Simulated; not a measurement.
# Phonon dispersion of BAs

BAs (space group F4̄3m, No. 216), a = 4.784 Å. The phonons were computed with r²SCAN from displaced atoms in supercells that cover a 6 × 6 × 6 mesh of wavevectors (a plane-wave cutoff of 500 eV and 6 × 6 × 6 k-points for the unit cell), at the computed lattice constants. The density of states is smoothed a little.

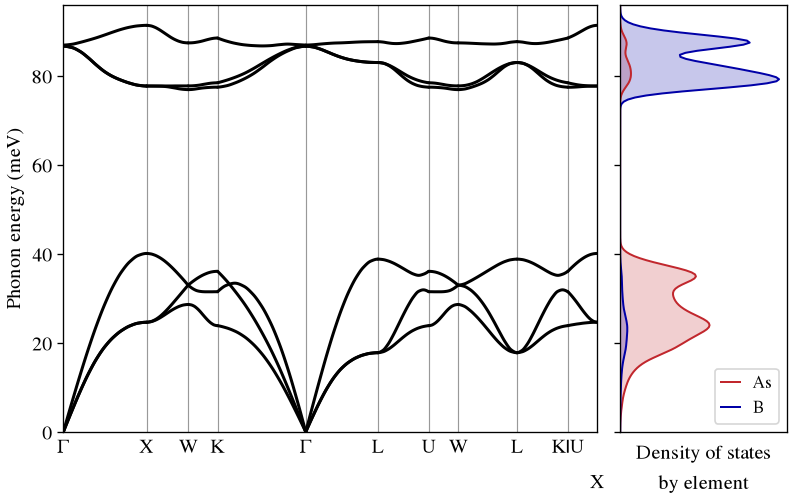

**What do the slopes of the acoustic branches at Γ tell?** The slopes of the acoustic branches next to Γ give speeds of sound towards X of 5.3 km/s for the two transverse waves and 7.4 km/s for the longitudinal one.

**What is the widest gap in the spectrum on these lines?** It runs from 40.1 to 76.9 meV, with three branches below it.

**How many atoms does the primitive cell hold, judging by the number of branches?** Two: there are 6 branches, three for each atom.

**What is the highest frequency on the path, in meV and in THz?** 91.4 meV, which is 22.09 THz.

Under the gap As carries about 95 % of the kinetic energy, over it B carries about 95 %.

Cost of the run (finite-displacement phonons and thermal conductivity, r2SCAN, BAs, 2 atoms in the unit cell, k-mesh 6×6×6, cutoff 500 eV, q-mesh 6×6×6, third-order supercell 3×3×3, dense mesh 23×23×23): 2.2 min of wall time on 1 × NVIDIA GB200 with 18 threads of Arm Neoverse V2, shared host.
